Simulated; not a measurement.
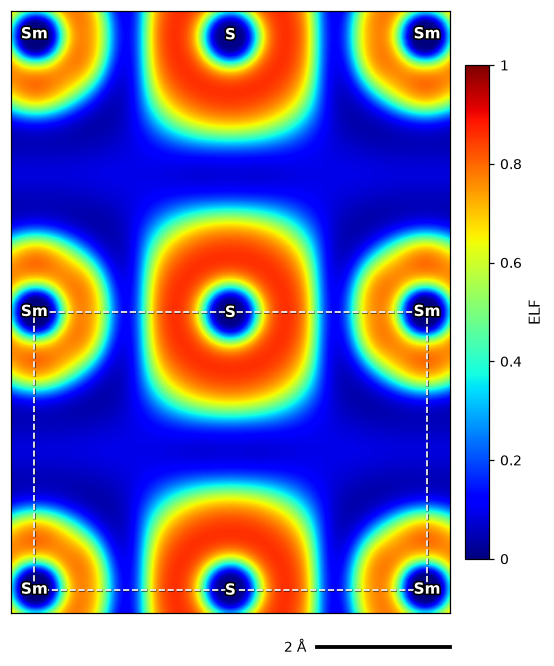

SmS. ELF on the (100) plane of the cell of the magnetic structure.

Space group P1; changed on purpose from its base cell (atoms moved at random by about 0.05 A); computed pressure about −5 GPa in this cell; the SCF solution may not be the lowest one; no Hubbard U on the f states and no spin–orbit coupling; the program warned that an open shell was started evenly filled; spin-polarised.

All numbers below come from an electronic-structure code, Kohn-Sham DFT of a periodic cell, PBEsol, built-in PAW.

### What do the fields say about this system?

- The plane passes through Sm and S nuclei.
- Sm–S (2.95 Å): the ELF peaks at about 0.85 in the valence shell of S, 0.8 Å from its nucleus, and drops to about 0.10 between the two atoms: no shared electron pair shows on this line.
- The features right at Sm lie inside the PAW spheres, where the map follows smoothed inner orbitals and isn't to be read closely.

### How are the moments arranged in this solution?

Parallel moments, as they must be, since the calculation's own cell holds one magnetic site; site moments Sm: +5.6 μB (×2) in one cell of 4 atoms, with smaller moments on S (up to −0.06 μB).

A run of the PBEsol single point behind this (2 atoms in its input) took 1.9 min (wall time) on one thread of Intel Xeon at 2.3 GHz, with a peak memory of 0.72 GiB. Launch command: `dft run input.yaml --threads 1 --pin off --max-ram 3584MiB --backend cpu --events-out ev --progress --plain --runs-dir out`. The host was shared, and the program was a development build.
